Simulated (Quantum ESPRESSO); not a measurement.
# Monolayer T-PbI2, strain +3 %: surface electronic structure

Wanted: the bands by layer, the work function or ionisation potential, and valence spectra of monolayer T-PbI2, strain +3 %. Spin–orbit coupling is left out of the bands unless a step names it.

Main program and level: Quantum ESPRESSO 7.5; DFT, PBEsol, plane waves, ultrasoft GBRV pseudopotentials, scalar-relativistic.

## 1. The starting structure

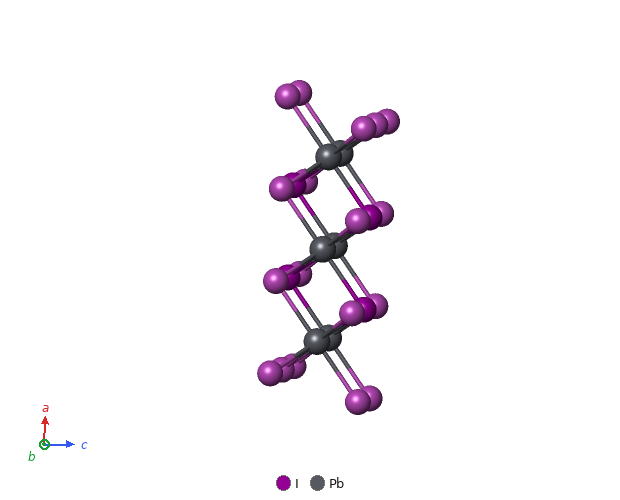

Start, viewed from the side, with the c axis across the page; iodine purple, lead dark grey. 2×1×1 cells are drawn. Some periodic images of atoms are drawn too.

The cell holds 3 atoms: 2 I and 1 Pb. Cell: a = 4.692 Å, b = 4.692 Å, c = 18.698 Å, α = 90.0°, β = 90.0°, γ = 120.0°. It derives from PbI2. How the cell was made: sheets cut from a layered crystal; 1 sheet; biaxial strain (%): 3. Regions: L1, 1 atom (1 I); L2, 1 atom (1 Pb); L3, 1 atom (1 I). Vacuum lies along c.

## 2. Relaxing the atoms

The cut or typed positions aren't at rest, and spectra shift with geometry, so the relaxation comes first. A dispersion term is on.

Input file relax.in:

```
&control
  calculation = 'relax'
  prefix = 'pes'
  outdir = './tmp'
  pseudo_dir = './pp'
  tprnfor = .true.
  nstep = 45
  forc_conv_thr = 0.00117
/
&system
  ibrav = 0
  nat = 3
  ntyp = 2
  ecutwfc = 40.0
  ecutrho = 200.0
  occupations = 'smearing'
  nbnd = 22
  smearing = 'fd'
  degauss = 0.00147
  vdw_corr = 'dft-d3'
  dftd3_version = 4
/
&electrons
  conv_thr = 1.8e-08
  mixing_beta = 0.3
  electron_maxstep = 120
  mixing_mode = 'local-TF'
/
&ions
/
ATOMIC_SPECIES
I 126.9045 i_pbesol_v1.uspp.F.UPF
Pb 207.2000 pb_pbesol_v1.uspp.F.UPF
CELL_PARAMETERS angstrom
 4.691650000 0.000000000 0.000000000
 -2.345825000 4.063088085 0.000000000
 0.000000000 0.000000000 18.697810000
ATOMIC_POSITIONS crystal
I 0.333333333 0.666666667 0.598883506
Pb 0.000000000 0.000000000 0.500000000
I 0.666666667 0.333333333 0.401116494
K_POINTS automatic
6 6 1 0 0 0
```

Run with:

```bash
$ OMP_NUM_THREADS=1 mpirun -n 4 pw.x -nk 4 -in relax.in > relax.out
```

Log:

```text
Program PWSCF v.7.5 starts

     This program is part of the open-source Quantum ESPRESSO suite
     for quantum simulation of materials; please cite
         "P. Giannozzi et al., J. Phys.:Condens. Matter 21 395502 (2009);
         "P. Giannozzi et al., J. Phys.:Condens. Matter 29 465901 (2017);
         "P. Giannozzi et al., J. Chem. Phys. 152 154105 (2020);
          URL
     in publications or presentations arising from this work. More details at

     Parallel version (MPI & OpenMP), running on       4 processor cores
     Number of MPI processes:                 4
     Threads/MPI process:                     1

     MPI processes distributed on     1 nodes
     101261 MiB available memory on the printing compute node when the environment starts

     Current dimensions of program PWSCF are:
     Max number of different atomic species (ntypx) = 10
     Max number of k-points (npk) =  40000
     Max angular momentum in pseudopotentials (lmaxx) =  4
     Message from routine setup:
     using ibrav=0 with symmetry is DISCOURAGED, use correct ibrav instead

     K-points division:     npool     =       4
     Subspace diagonalization in iterative solution of the eigenvalue problem:
     a serial algorithm will be used

     G-vector sticks info
     --------------------
     sticks:   dense  smooth     PW     G-vecs:    dense   smooth      PW
     Sum        1069     859    253               114735    82193   12845

     Using Slab Decomposition

     bravais-lattice index     =            0
     lattice parameter (alat)  =       8.8659  a.u.
     unit-cell volume          =    2405.2996 (a.u.)^3
     number of atoms/cell      =            3
     number of atomic types    =            2
     number of electrons       =        28.00
     number of Kohn-Sham states=           22
     kinetic-energy cutoff     =      40.0000  Ry
     charge density cutoff     =     200.0000  Ry
     scf convergence threshold =      1.8E-08
     mixing beta               =       0.3000
     number of iterations used =            8  local-TF  mixing
     energy convergence thresh.=      1.0E-04
     force convergence thresh. =      1.2E-03
     Exchange-correlation= SLA  PW   PSX  PSC
                           (   1   4  10   8   0   0   0)
     nstep                     =           45

     celldm(1)=   8.865934  celldm(2)=   0.000000  celldm(3)=   0.000000
     celldm(4)=   0.000000  celldm(5)=   0.000000  celldm(6)=   0.000000

     crystal axes: (cart. coord. in units of alat)
               a(1) = (   1.000000   0.000000   0.000000 )
               a(2) = (  -0.500000   0.866025   0.000000 )
               a(3) = (   0.000000   0.000000   3.985338 )

     reciprocal axes: (cart. coord. in units 2 pi/alat)
               b(1) = (  1.000000  0.577350 -0.000000 )
               b(2) = (  0.000000  1.154701  0.000000 )
               b(3) = (  0.000000 -0.000000  0.250920 )

     PseudoPot. # 1 for I  read from file:
     ./pp/i_pbesol_v1.uspp.F.UPF
     Pseudo is Ultrasoft + core correction, Zval =  7.0
     Generated by new atomic code, or converted to UPF format
     Using radial grid of  893 points,  6 beta functions with:
                l(1) =   0
                l(2) =   0
                l(3) =   1
                l(4) =   1
                l(5) =   2
                l(6) =   2
     Q(r) pseudized with  8 coefficients,  rinner =    1.500   1.500   1.500
                                                       1.500   1.500

     PseudoPot. # 2 for Pb read from file:
     ./pp/pb_pbesol_v1.uspp.F.UPF
     Pseudo is Ultrasoft + core correction, Zval = 14.0
     Generated by new atomic code, or converted to UPF format
     Using radial grid of  899 points,  6 beta functions with:
                l(1) =   0
                l(2) =   0
                l(3) =   1
                l(4) =   1
                l(5) =   2
                l(6) =   2
     Q(r) pseudized with  6 coefficients,  rinner =    1.000   1.000   1.000
                                                       1.000   1.000

     atomic species   valence    mass     pseudopotential
     I                 7.00   126.90450     I ( 1.00)
     Pb               14.00   207.20000     Pb( 1.00)

     12 Sym. Ops., with inversion, found

   Cartesian axes

     site n.     atom                  positions (alat units)
         1        I      tau(   1) = (  -0.0000000   0.5773503   2.3867531  )
         2        Pb     tau(   2) = (   0.0000000   0.0000000   1.9926689  )
         3        I      tau(   3) = (   0.5000000   0.2886751   1.5985847  )

     --------------------------------------------
     DFT-D3 Dispersion Correction (3-body terms):
     --------------------------------------------
       Reference C6 values for interpolation:

         atom   Coordination number   C6
         I          0.000           703.93
         I          0.997           717.00
         Pb         0.000          1477.63
         Pb         0.938          1266.00
         Pb         1.936          1088.91
         Pb         2.908          1048.37
         Pb         3.910           910.57

       Values used:

         atom   Coordination number  R0_AB[au]  C6      C8
         I          2.410            3.532    717.00  65856.01
         Pb         4.544            4.041    910.59 144160.45
         I          2.410            3.532    717.00  65856.01

         Molecular C6 ( Ry / a.u.^6 ) =      7006.65

     number of k points=     7  Fermi-Dirac smearing, width (Ry)=  0.0015
                       cart. coord. in units 2pi/alat
        k(    1) = (   0.0000000   0.0000000   0.0000000), wk =   0.0555556
        k(    2) = (   0.0000000   0.1924501   0.0000000), wk =   0.3333333
        k(    3) = (   0.0000000   0.3849002   0.0000000), wk =   0.3333333
        k(    4) = (   0.0000000  -0.5773503   0.0000000), wk =   0.1666667
        k(    5) = (   0.1666667   0.2886751   0.0000000), wk =   0.3333333
        k(    6) = (   0.1666667   0.4811252   0.0000000), wk =   0.6666667
        k(    7) = (   0.3333333   0.5773503   0.0000000), wk =   0.1111111

     Dense  grid:   114735 G-vectors     FFT dimensions: (  40,  40, 160)

     Smooth grid:    82193 G-vectors     FFT dimensions: (  36,  36, 144)

     Estimated max dynamical RAM per process >     173.67 MB

     Estimated total dynamical RAM >     610.63 MB

     Check: negative core charge=   -0.000004

     Initial potential from superposition of free atoms

     starting charge      27.9977, renormalised to      28.0000

     negative rho (up, down):  1.811E-02 0.000E+00
[...]
Davidson diagonalization with overlap
     ethr =  1.20E-11,  avg # of iterations =  2.0

     negative rho (up, down):  1.771E-02 0.000E+00

     total cpu time spent up to now is      172.4 secs

     End of self-consistent calculation

[...]
k = 0.0000-0.5774 0.0000 ( 10300 PWs)   bands (ev):

[...]
k = 0.1667 0.4811 0.0000 ( 10300 PWs)   bands (ev):

[...]
k = 0.3333 0.5774 0.0000 ( 10311 PWs)   bands (ev):

[...]
1.5936   4.0409   4.3845   4.3845   4.8929   5.4528

     the Fermi energy is    -2.0441 ev

!    total energy              =    -294.31755525 Ry
     estimated scf accuracy    <          1.9E-10 Ry
     smearing contrib. (-TS)   =       0.00000000 Ry
     internal energy E=F+TS    =    -294.31755525 Ry

     The total energy is F=E-TS. E is the sum of the following terms:
     one-electron contribution =    -528.26348042 Ry
     hartree contribution      =     271.69728833 Ry
     xc contribution           =    -158.73079438 Ry
     ewald contribution        =     121.02059845 Ry
     DFT-D3 Dispersion         =      -0.04116724 Ry

     convergence has been achieved in  10 iterations

     negative rho (up, down):  1.771E-02 0.000E+00

     Forces acting on atoms (cartesian axes, Ry/au):

     atom    1 type  1   force =    -0.00000000   -0.00000000    0.00006531
     atom    2 type  2   force =     0.00000000    0.00000000    0.00000000
     atom    3 type  1   force =    -0.00000000   -0.00000000   -0.00006531

     Total force =     0.000092     Total SCF correction =     0.000006
     Energy error            =      2.5E-04 Ry
     Gradient error          =      6.5E-05 Ry/Bohr

     number of scf cycles    =   7
     number of bfgs steps    =   6

     energy             old  =    -294.3173009758 Ry
     energy             new  =    -294.3175552470 Ry

     CASE: energy            _new < energy            _old

     new trust radius        =       0.0009815235 bohr
     new conv_thr            =       0.0000000002 Ry

ATOMIC_POSITIONS (crystal)
I                0.3333333330        0.6666666670        0.5939327742
Pb               0.0000000000        0.0000000000        0.5000000000
I                0.6666666670        0.3333333330        0.4060672258

     XML data file
     NEW-OLD atomic charge density approx. for the potential

     Check: negative core charge=   -0.000004

     negative rho (up, down):  1.770E-02 0.000E+00

     total cpu time spent up to now is      173.3 secs

     per-process dynamical memory:    88.1 Mb

     Self-consistent Calculation

     iteration #  1     ecut=    40.00 Ry     beta= 0.30
     Davidson diagonalization with overlap
     ethr =  1.00E-06,  avg # of iterations =  2.0

     Threshold (ethr) on eigenvalues was too large:
     Diagonalizing with lowered threshold

     Davidson diagonalization with overlap
     ethr =  3.59E-11,  avg # of iterations =  5.1

     negative rho (up, down):  1.770E-02 0.000E+00

     total cpu time spent up to now is      176.5 secs

     total energy              =    -294.31755532 Ry
     estimated scf accuracy    <       0.00000002 Ry

     iteration #  2     ecut=    40.00 Ry     beta= 0.30
     Davidson diagonalization with overlap
     ethr =  7.91E-11,  avg # of iterations =  1.0

     negative rho (up, down):  1.770E-02 0.000E+00

     total cpu time spent up to now is      178.5 secs

     total energy              =    -294.31755531 Ry
     estimated scf accuracy    <       0.00000001 Ry

     iteration #  3     ecut=    40.00 Ry     beta= 0.30
     Davidson diagonalization with overlap
     ethr =  5.27E-11,  avg # of iterations =  2.0

     negative rho (up, down):  1.771E-02 0.000E+00

     total cpu time spent up to now is      180.6 secs

     total energy              =    -294.31755531 Ry
     estimated scf accuracy    <          6.6E-10 Ry

     iteration #  4     ecut=    40.00 Ry     beta= 0.30
     Davidson diagonalization with overlap
     ethr =  2.35E-12,  avg # of iterations =  2.3

     negative rho (up, down):  1.770E-02 0.000E+00

     total cpu time spent up to now is      181.9 secs

     End of self-consistent calculation

          k = 0.0000 0.0000 0.0000 ( 10205 PWs)   bands (ev):

[...]
0.4205   2.6654   3.0610   3.4488   4.4832   4.7718

          k = 0.0000 0.1925 0.0000 ( 10257 PWs)   bands (ev):

[...]
0.7078   3.0321   3.1664   3.8002   3.9726   4.7504

          k = 0.0000 0.3849 0.0000 ( 10276 PWs)   bands (ev):

[...]
1.4700   3.0912   3.6636   3.9526   4.6215   4.8511

          k = 0.0000-0.5774 0.0000 ( 10300 PWs)   bands (ev):

   -18.7773 -18.7374 -18.7278 -18.7159 -18.7036 -14.1684 -14.0093 -10.1191
    -5.7093  -4.7554  -4.5183  -3.6227  -3.5964  -3.4539   0.3212   1.3067
     1.6981   2.8933   4.6859   4.6977   4.8983   5.1309

          k = 0.1667 0.2887 0.0000 ( 10267 PWs)   bands (ev):

   -18.7598 -18.7400 -18.7284 -18.7179 -18.7099 -14.4327 -14.0282  -9.8072
    -5.0600  -4.9051  -4.1595  -3.7981  -3.5559  -2.9880   0.4426   0.8576
     1.1941   3.3272   3.5456   3.8378   4.1583   4.5340

          k = 0.1667 0.4811 0.0000 ( 10300 PWs)   bands (ev):

   -18.7699 -18.7436 -18.7259 -18.7161 -18.7067 -14.1832 -13.9935 -10.1097
    -5.5313  -5.0840  -4.6144  -3.7944  -3.5675  -3.0906   0.7958   1.1721
     1.5903   3.3023   4.2588   4.5536   4.6169   5.0899

          k = 0.3333 0.5774 0.0000 ( 10311 PWs)   bands (ev):

   -18.7585 -18.7585 -18.7234 -18.7120 -18.7120 -14.0369 -14.0369 -10.2119
    -5.3650  -5.3650  -5.0151  -3.6890  -3.6890  -2.9586   1.2723   1.2723
     1.5929   4.0417   4.3850   4.3850   4.8929   5.4528

     the Fermi energy is    -2.0441 ev

!    total energy              =    -294.31755531 Ry
     estimated scf accuracy    <          1.2E-10 Ry
     smearing contrib. (-TS)   =       0.00000000 Ry
     internal energy E=F+TS    =    -294.31755531 Ry

     The total energy is F=E-TS. E is the sum of the following terms:
     one-electron contribution =    -528.19543226 Ry
     hartree contribution      =     271.66295193 Ry
     xc contribution           =    -158.73048750 Ry
     ewald contribution        =     120.98657654 Ry
     DFT-D3 Dispersion         =      -0.04116403 Ry

     convergence has been achieved in   4 iterations

     negative rho (up, down):  1.770E-02 0.000E+00

     Forces acting on atoms (cartesian axes, Ry/au):

     atom    1 type  1   force =     0.00000000   -0.00000000   -0.00000161
     atom    2 type  2   force =    -0.00000000   -0.00000000    0.00000000
     atom    3 type  1   force =    -0.00000000   -0.00000000    0.00000161

     Total force =     0.000002     Total SCF correction =     0.000018
     SCF correction compared to forces is large: reduce conv_thr to get better values
     Energy error            =      6.5E-08 Ry
     Gradient error          =      1.6E-06 Ry/Bohr

     bfgs converged in   8 scf cycles and   7 bfgs steps
     (criteria: energy <  1.0E-04 Ry, force <  1.2E-03 Ry/Bohr)

     End of BFGS Geometry Optimization

     Final energy             =    -294.3175553124 Ry

     File ./tmp/pes.bfgs deleted, as requested
Begin final coordinates

ATOMIC_POSITIONS (crystal)
I                0.3333333330        0.6666666670        0.5939327742
Pb               0.0000000000        0.0000000000        0.5000000000
I                0.6666666670        0.3333333330        0.4060672258
End final coordinates

     XML data file, charge density, pseudopotentials, collected wavefunctions

     Called by init_run:

     Called by electrons:

     Called by c_bands:

     Called by *egterg:

     Called by h_psi:
                                        0.00s GPU  (     564 calls)

     General routines

     Parallel routines

=------------------------------------------------------------------------------=
   JOB DONE.
=------------------------------------------------------------------------------=
```

Wall time 3.1 min (4 MPI ranks of Intel Xeon at 2.70GHz, shared host).

Step by step:

```
step  energy less that of the first step (eV)  largest force (eV/Å)
   1                                   0.0000                0.2930
   2                                  -0.0034                0.2745
   3                                  -0.0069                0.2542
   4                                  -0.0117                0.2235
   5                                  -0.0177                0.1768
   6                                  -0.0240                0.1055
   7                                  -0.0274                0.0017
   8                                  -0.0274                0.0000
```

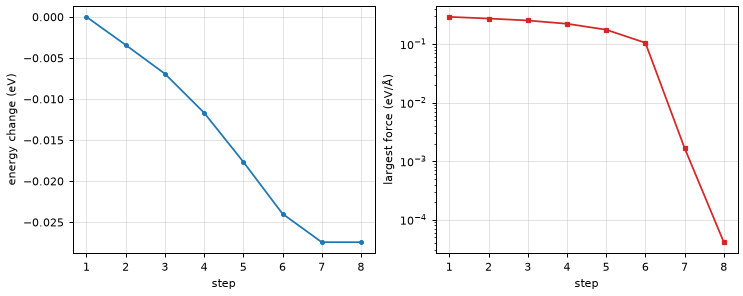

Energy and largest force along the relaxation.

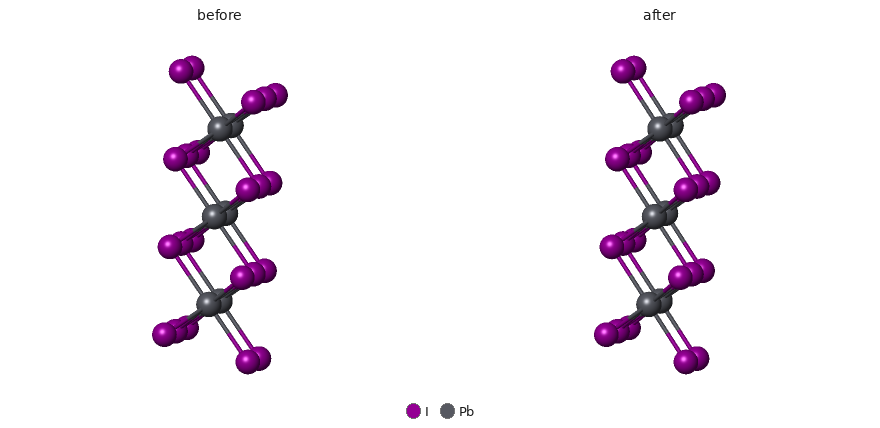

The structure before and after the relaxation, drawn at the same scale.

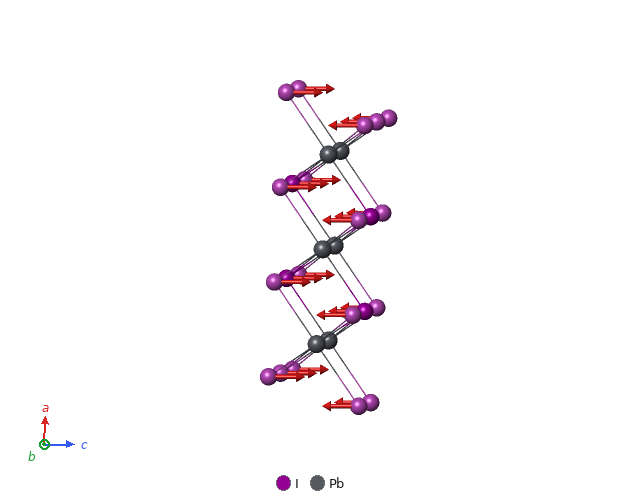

Displacements in the relaxation, exaggerated; the longest in the cell stands for 0.09 Å. 2×1×1 cells are drawn. Some periodic images of atoms are drawn too.

The atoms that moved most (Å):

```
atom     dx     dy      dz  length
  I3  0.000  0.000   0.093   0.093
  I1  0.000  0.000  -0.093   0.093
```

Final coordinates:

```xyz
3
Lattice="4.6917 0.0000 0.0000 -2.3458 4.0631 0.0000 0.0000 0.0000 18.6978" Properties=species:S:1:pos:R:3
I     0.0000    2.7087   11.1052
Pb    0.0000    0.0000    9.3489
I     2.3458    1.3544    7.5926
```

Numbers from this step:

```yaml
free_energy: -4004.3943 eV
fermi_energy: -2.044 eV
gap_on_the_k_mesh: 2.302 eV
```

The relaxation ends 9.1 meV an atom lower, with a largest force of 4.1e-5 eV/Å.

(Continued in part 2 of 3.)

[Logs are printed without paths, hosts, clocks, repeated set-up lines and the standing remarks that a program may print on its own settings, such as how far it seeks lower states.]

[Hosts, paths, dates, database ids (printed as entryN), source tags and the programs' standing remarks are cut or masked in the printed files.]

[Maps of the electrostatic potential energy from the unnamed code leave out the sawtooth potential of an applied field or a dipole correction, so their vacuum need not be flat; work functions include it.]
